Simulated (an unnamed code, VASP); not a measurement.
# HfS3 in two plane-wave programs, part 2 of 2

One calculation is typed for both programs; each brings its own data sets and cutoff. How far apart do they land?

VASP 6.6.1 and the unnamed code.

So far: The structure; the unnamed code: band structure, HSE06.

## Step 3: VASP: band structure, HSE06

Level of this step: HSE06; plane waves and PAW (Hf_pv, S) (VASP).

The same cell, functional, mesh and smearing now go to VASP, with its own data sets and cutoff.

Lines of VASP's logs that name or quote its potential files are left out.

Contents of INCAR:

```
SYSTEM = HfS3
PREC = Accurate
ENCUT = 350
EDIFF = 1E-06
NELM = 100
ISMEAR = 0
SIGMA = 0.03
LREAL = .FALSE.
ALGO = Normal
LHFCALC = .TRUE.
AEXX = 0.25
GGA = PE
HFSCREEN = 0.2
LASPH = .TRUE.
NBANDS = 36
PRECFOCK = Fast
LORBIT = 11
LWAVE = .FALSE.
LCHARG = .FALSE.
KPAR = 2
```

Contents of POSCAR:

```
HfS3
1.0
    5.1340115123      0.0000000000      0.0000000000
    0.0000000000      3.5988844500      0.0000000000
   -1.2058819440      0.0000000000      9.0894540011
Hf S
2 6
Direct
    0.7150253671      0.2500000000      0.3522013354
    0.2849746329      0.7500000000      0.6477986646
    0.4741911717      0.7500000000      0.1847290075
    0.5258088283      0.2500000000      0.8152709925
    0.7624604612      0.7500000000      0.5531895672
    0.2375395388      0.2500000000      0.4468104328
    0.1215191393      0.2500000000      0.8141795028
    0.8784808607      0.7500000000      0.1858204972
```

Contents of KPOINTS:

```
Automatic mesh
0
Gamma
3 4 2
0 0 0
```

Contents of KPOINTS_OPT:

```
Line mode
8
Line-mode
Reciprocal
  0.00000000   0.00000000   0.00000000 GAMMA
  0.00000000   0.00000000   0.50000000 Y

  0.00000000   0.00000000   0.50000000 Y
 -0.47133282   0.00000000   0.61070714 H

 -0.47133282   0.00000000   0.61070714 H
 -0.50000000   0.00000000   0.50000000 C

 -0.50000000   0.00000000   0.50000000 C
 -0.50000000   0.50000000   0.50000000 E

 -0.50000000   0.50000000   0.50000000 E
 -0.52866718   0.50000000   0.38929286 M1

 -0.52866718   0.50000000   0.38929286 M1
 -0.50000000   0.50000000   0.00000000 A

 -0.50000000   0.50000000   0.00000000 A
 -0.50000000   0.00000000   0.00000000 X

 -0.50000000   0.00000000   0.00000000 X
 -0.52866718   0.00000000   0.38929286 H1

 -0.47133282   0.50000000   0.61070714 M
  0.00000000   0.50000000   0.50000000 D

  0.00000000   0.50000000   0.50000000 D
  0.00000000   0.50000000   0.00000000 Z

  0.00000000   0.00000000   0.50000000 Y
  0.00000000   0.50000000   0.50000000 D
```

PAW data sets: Hf_pv and S (PBE family, release 64).

On the command line:

```
mpirun -np 8 vasp_std
```

Numbers of over 12 decimals in the logs are rounded to 6 here.

Log:

```text
[banner, memory and clock lines left out]
running    8 mpi-ranks, on    1 nodes
 distrk:  each k-point on    4 cores,    2 groups
 distr:  one band on    1 cores,    4 groups

 POSCAR found type information on POSCAR HfS
 POSCAR found :  2 types and       8 ions
|                                                                             |
|           W    W    AA    RRRRR   N    N  II  N    N   GGGG   !!!           |
|           W    W   A  A   R    R  NN   N  II  NN   N  G    G  !!!           |
|           W    W  A    A  R    R  N N  N  II  N N  N  G       !!!           |
|           W WW W  AAAAAA  RRRRR   N  N N  II  N  N N  G  GGG   !            |
|           WW  WW  A    A  R   R   N   NN  II  N   NN  G    G                |
|           W    W  A    A  R    R  N    N  II  N    N   GGGG   !!!           |
|                                                                             |
|     For optimal performance we recommend to set                             |
|       NCORE = 2 up to number-of-cores-per-socket                            |
|     NCORE specifies how many cores store one orbital (NPAR=cpu/NCORE).      |
|     This setting can greatly improve the performance of VASP for DFT.       |
|     The default, NCORE=1 might be grossly inefficient on modern             |
|     multi-core architectures or massively parallel machines. Do your        |
|     Unfortunately you need to use the default for GW and RPA                |
|     calculations (for HF NCORE is supported but not extensively tested      |
|     yet).                                                                   |
|                                                                             |

 LDA part: xc-table for (Slater+PW92), standard interpolation
 found WAVECAR, reading the header
 POSCAR, INCAR and KPOINTS ok, starting setup
 FFT: planning ... GRIDC
 FFT: planning ... GRID_SOFT
 FFT: planning ... GRID
 reading WAVECAR
 the WAVECAR file was read successfully
 initial charge from wavefunction
 entering main loop
       N       E                     dE             d eps       ncg     rms          rms(c)
DAV:   1    -0.647406455357E+02   -0.64741E+02   -0.35924E+00   932   0.938E+00    0.539E+00
DAV:   2    -0.647380574271E+02    0.25881E-02   -0.18155E-01  1036   0.211E+00    0.416E+00
DAV:   3    -0.647216449201E+02    0.16413E-01   -0.74778E-02  1000   0.114E+00    0.351E+00
DAV:   4    -0.647229090956E+02   -0.12642E-02   -0.10959E-02  1044   0.390E-01    0.245E+00
DAV:   5    -0.647218906086E+02    0.10185E-02   -0.10947E-03  1024   0.174E-01    0.140E+00
DAV:   6    -0.647216331401E+02    0.25747E-03   -0.92379E-04  1032   0.134E-01    0.686E-01
DAV:   7    -0.647216054164E+02    0.27724E-04   -0.11974E-04  1052   0.511E-02    0.357E-01
DAV:   8    -0.647215842132E+02    0.21203E-04   -0.14763E-05  1056   0.218E-02    0.208E-01
DAV:   9    -0.647215795160E+02    0.46972E-05   -0.99951E-06  1040   0.154E-02    0.123E-01
DAV:  10    -0.647215786006E+02    0.91535E-06   -0.21533E-06   728   0.806E-03
   1 F= -.64721579E+02 E0= -.64721579E+02  d E =-.224719E-16
 Start KPOINTS_OPT (optional k-point list driver)
k-point batch [1-12\88]
       N       E                     dE             ncg
DAV:   1    -0.982922213824E+03   -0.37801E+04      920
DAV:   2    -0.494773809575E+04   -0.39648E+04     1016
DAV:   3    -0.545387634461E+04   -0.50614E+03     1012
DAV:   4    -0.548537002726E+04   -0.31494E+02     1248
DAV:   5    -0.548662641569E+04   -0.12564E+01     1088
DAV:   6    -0.548666716963E+04   -0.40754E-01     1124
DAV:   7    -0.548666863894E+04   -0.14693E-02     1092
DAV:   8    -0.548666869808E+04   -0.59135E-04     1020
DAV:   9    -0.548666870055E+04   -0.24724E-05      756
DAV:  10    -0.548666870071E+04   -0.15680E-06      732
[...]
k-point batch [85-88\88]
       N       E                     dE             ncg
DAV:   1     0.694255985025E+04   -0.53327E+04      304
DAV:   2     0.563040882737E+04   -0.13122E+04      344
DAV:   3     0.548246554039E+04   -0.14794E+03      344
DAV:   4     0.547723828839E+04   -0.52273E+01      384
DAV:   5     0.547708883124E+04   -0.14946E+00      380
DAV:   6     0.547708390090E+04   -0.49303E-02      340
DAV:   7     0.547708377226E+04   -0.12864E-03      368
DAV:   8     0.547708376818E+04   -0.40826E-05      332
DAV:   9     0.547708376803E+04   -0.14694E-06      240
```

OUTCAR, selected parts (step 3):

```text
ion  position               nearest neighbor table
   1  0.715  0.250  0.352-   5 2.56   5 2.56   8 2.57   8 2.57   3 2.57   3 2.57   6 2.71   6 2.71

  LATTYP: Found a simple monoclinic cell.
 ALAT       =     5.1340115123
 B/A-ratio  =     0.7009887768
 C/A-ratio  =     1.7859516263
 COS(beta)  =    -0.1315159004

 Subroutine GETGRP returns: Found  4 space group operations
 (whereof  2 operations were pure point group operations)

The static configuration has the point symmetry S_2 .
 The point group associated with its full space group is C_2h.

 Found     12 irreducible k-points:

   k-points           NKPTS =     12   k-points in BZ     NKDIM =     24   number of bands    NBANDS=     36

   dimension x,y,z NGX =    32 NGY =   24 NGZ =   56
   dimension x,y,z NGXF=    64 NGYF=   48 NGZF=  112

   ENCUT  =  350.0 eV  25.72 Ry    5.07 a.u.   7.83  5.49 13.99*2*pi/ulx,y,z

   NELECT =      56.0000    total number of electrons

 k-points in reciprocal lattice and weights: Automatic mesh
   0.00000000  0.00000000  0.00000000       0.042
   0.33333333  0.00000000 -0.00000000       0.083
   0.00000000  0.25000000  0.00000000       0.083
   0.33333333  0.25000000 -0.00000000       0.167
   0.00000000  0.50000000  0.00000000       0.042
   0.33333333  0.50000000 -0.00000000       0.083
   0.00000000  0.00000000  0.50000000       0.042
   0.33333333  0.00000000  0.50000000       0.083
   0.00000000  0.25000000  0.50000000       0.083
   0.33333333  0.25000000  0.50000000       0.167
   0.00000000  0.50000000  0.50000000       0.042
   0.33333333  0.50000000  0.50000000       0.083

  exchange ACFDT corr.  =         0.00000000  see jH, gK, PRB 81, 115126

 average (electrostatic) potential at core
       1 -33.9961       2 -33.9961       3 -83.9649       4 -83.9649       5 -83.0380
       6 -83.0380       7 -83.9590       8 -83.9590

 E-fermi :   3.4415

 k-point     1 :       0.0000    0.0000    0.0000
  band No.  band energies     occupation
    ...
     24       2.6759      2.00000
     25       2.7419      2.00000
     26       2.8118      2.00000
     27       3.0448      2.00000
     28       3.2743      2.00000
     29       5.3464      0.00000
     30       6.1162      0.00000
     31       8.0576      0.00000
     32       8.0859      0.00000
     33       8.3798      0.00000
    ...

 k-point     2 :       0.3333    0.0000   -0.0000
  band No.  band energies     occupation
    ...
     24       1.7496      2.00000
     25       2.7566      2.00000
     26       2.8655      2.00000
     27       3.0217      2.00000
     28       3.1373      2.00000
     29       5.7956      0.00000
     30       6.1205      0.00000
     31       6.4633      0.00000
     32       6.8126      0.00000
     33       7.3502      0.00000
    ...

 k-point     3 :       0.0000    0.2500    0.0000
  band No.  band energies     occupation
    ...
     24       1.8635      2.00000
     25       1.8679      2.00000
     26       2.2649      2.00000
     27       2.4263      2.00000
     28       2.5564      2.00000
     29       6.9942      0.00000
     30       7.3560      0.00000
     31       8.3133      0.00000
     32       8.3509      0.00000
     33       8.5908      0.00000
    ...

  energy-cutoff  :      350.00
  volume of cell :      167.94
      direct lattice vectors                 reciprocal lattice vectors
     5.134011512  0.000000000  0.000000000     0.194779462  0.000000000  0.025841050
     0.000000000  3.598884450  0.000000000     0.000000000  0.277863881  0.000000000
    -1.205881944  0.000000000  9.089454001     0.000000000  0.000000000  0.110017609

 POSITION                                       TOTAL-FORCE (eV/Angst)
 -----------------------------------------------------------------------------------
      3.24624      0.89972      3.20132        -0.000483     -0.000000     -0.022053
      0.68189      2.69916      5.88814         0.000483     -0.000000      0.022053
      2.21174      2.69916      1.67909         0.201463     -0.000000     -0.148000
      1.71639      0.89972      7.41037        -0.201463      0.000000      0.148000
      3.24740      2.69916      5.02819         0.000657     -0.000000     -0.033983
      0.68073      0.89972      4.06126        -0.000657     -0.000000      0.033983
     -0.35792      0.89972      7.40045         0.192088     -0.000000      0.174852
      4.28605      2.69916      1.68901        -0.192088     -0.000000     -0.174852
 -----------------------------------------------------------------------------------
    total drift:                                0.000003     -0.000003      0.000032

  FREE ENERGIE OF THE ION-ELECTRON SYSTEM (eV)
  ---------------------------------------------------
  free  energy   TOTEN  =       -64.7215786006 eV

  energy  without entropy=      -64.7215786006  energy(sigma->0) =      -64.72157860

 total charge
# of ion       s       p       d       tot
------------------------------------------
    1        0.286   6.501   1.479   8.266
    2        0.286   6.501   1.479   8.266
    3        1.361   2.350   0.000   3.711
    4        1.361   2.350   0.000   3.711
    5        1.317   2.486   0.000   3.803
    6        1.317   2.486   0.000   3.803
    7        1.361   2.350   0.000   3.711
    8        1.361   2.350   0.000   3.711
--------------------------------------------------
tot          8.648  27.374   2.959  38.981

[... 3 further parts left out ...]
```

## Step 4: Side by side

Known differences besides the PAW data sets themselves: exact exchange at q = 0 is treated differently, which shows on coarse meshes; VASP keeps PBE cores, the unnamed code makes them for the functional; the data sets hold 88 valence electrons in the unnamed code (default PAW (the set named soft_2) files) and 56 in VASP; the cutoff is 420 eV in the unnamed code and 350 eV in VASP; VASP takes a coarser grid for exact exchange (PRECFOCK = Fast). Total energies have different zeros and are not compared.

Both answers:

```tsv
quantity	unnamed code	VASP	difference
gap over the path points (eV)	2.015	1.991	+0.024
```

Forces (eV/Å; atoms numbered as in POSCAR):

```tsv
atom	unnamed code x, y, z	VASP x, y, z
Hf1	-0.001, 0.000, 0.001	0.000, 0.000, -0.022
Hf2	0.001, 0.000, -0.001	0.000, 0.000, 0.022
S3	-0.042, 0.000, -0.248	0.201, 0.000, -0.148
S4	0.042, 0.000, 0.248	-0.201, 0.000, 0.148
S5	0.001, 0.000, 0.051	0.001, 0.000, -0.034
S6	-0.001, 0.000, -0.051	-0.001, 0.000, 0.034
S7	-0.052, 0.000, 0.273	0.192, 0.000, 0.175
S8	0.052, 0.000, -0.273	-0.192, 0.000, -0.175
```

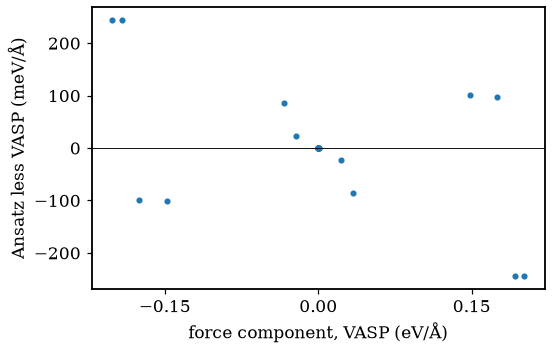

Difference of the force components against their size.

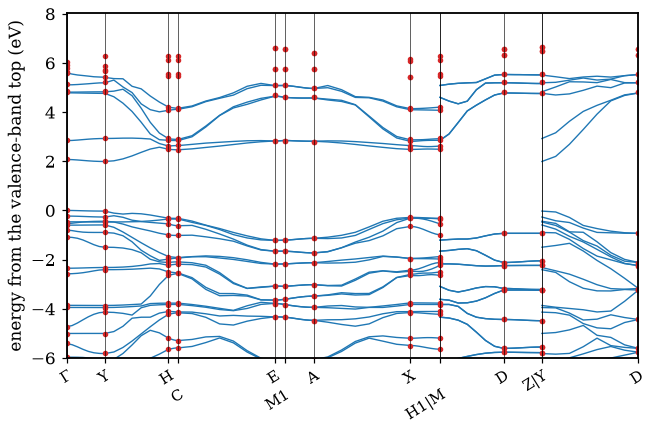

Bands from VASP (lines) and levels from the unnamed code (dots). Dots without a line are higher empty bands that the VASP plot leaves out.

Levels at points of the path, from each program's valence-band top (eV; 4 filled, then empty):

```tsv
k (reciprocal lattice)	unnamed code	VASP
0.000 0.000 0.000	-0.52 -0.46 -0.23 0.00 2.10 2.87 4.82	-0.53 -0.46 -0.23 0.00 2.07 2.84 4.78
0.000 0.000 0.500	-0.46 -0.43 -0.27 -0.03 2.02 2.96 4.80	-0.47 -0.44 -0.27 -0.03 1.99 2.93 4.76
-0.471 0.000 0.611	-0.99 -0.54 -0.34 -0.31 2.49 2.63 2.88	-0.99 -0.55 -0.35 -0.32 2.49 2.62 2.85
-0.500 0.000 0.500	-1.01 -0.61 -0.34 -0.32 2.47 2.64 2.87	-1.02 -0.62 -0.35 -0.32 2.47 2.64 2.84
-0.500 0.500 0.500	-1.66 -1.66 -1.22 -1.22 2.81 2.81 4.68	-1.66 -1.66 -1.22 -1.22 2.83 2.83 4.65
-0.529 0.500 0.389	-1.65 -1.65 -1.20 -1.20 2.84 2.84 4.63	-1.66 -1.66 -1.21 -1.21 2.85 2.85 4.60
-0.500 0.500 0.000	-1.73 -1.73 -1.13 -1.13 2.80 2.80 4.61	-1.73 -1.73 -1.13 -1.13 2.81 2.81 4.57
-0.500 0.000 0.000	-0.65 -0.30 -0.30 -0.28 2.48 2.64 2.84	-0.65 -0.31 -0.31 -0.28 2.48 2.64 2.81
-0.529 0.000 0.389	-0.99 -0.54 -0.34 -0.31 2.49 2.63 2.88	-0.99 -0.55 -0.35 -0.32 2.49 2.62 2.85
0.000 0.500 0.500	-2.13 -2.13 -0.92 -0.92 4.81 4.81 5.24	-2.12 -2.12 -0.93 -0.93 4.78 4.78 5.19
```

The forces differ by 110 meV/Å r.m.s., which is 105.4 % of the r.m.s. force of 0.10 eV/Å (both taken over all components). Among the levels compared (up to four filled and three empty ones at each point), filled levels agree within 13 meV and empty ones within 48 meV.

## Step 5: What moves the difference

The difference is large enough to ask for its cause, so further runs change the set-up of one program at a time, as the table lists.

```tsv
run	r.m.s. force difference (meV/Å)
as above	110
cores kept as stored, as VASP does	106
The unnamed code's larger PAW set (cutoff 620 eV)	110
norm-conserving potentials (cutoff 789 eV)	125
```

Wall times of the further runs, in the table's order: the unnamed code 2.1 min, the unnamed code 7.7 min and the unnamed code 4.3 min, on 4 threads of Arm Neoverse V1, shared host.

## Step 6: Results

| Property | Result |
| --- | --- |
| r.m.s. force difference (band structure, HSE06) | 110 meV/Å |

**Reading.** The r.m.s. force difference is 110 meV/Å (band structure, HSE06), beyond the 12 meV/Å picked in this series as the mark of a large difference. For band structure, HSE06: no further run halves the r.m.s. force difference; only the unnamed code's side was varied, and the unnamed code's runs with other potentials lie closer to each other than to VASP, which for this quantity points to VASP's side; this was not tested here. Differences of this kind measure data sets and numerical settings, not the functional's error against experiment.

[Lines on the potential files, build, host, timing and source positions are cut from VASP's logs without a mark.]

[Logs are printed without paths, hosts, clocks, repeated set-up lines and the standing remarks that a program may print on its own settings, such as how far it seeks lower states.]

[Hosts, paths, dates, database ids (printed as entryN), source tags and the programs' standing remarks are cut or masked in the printed files.]
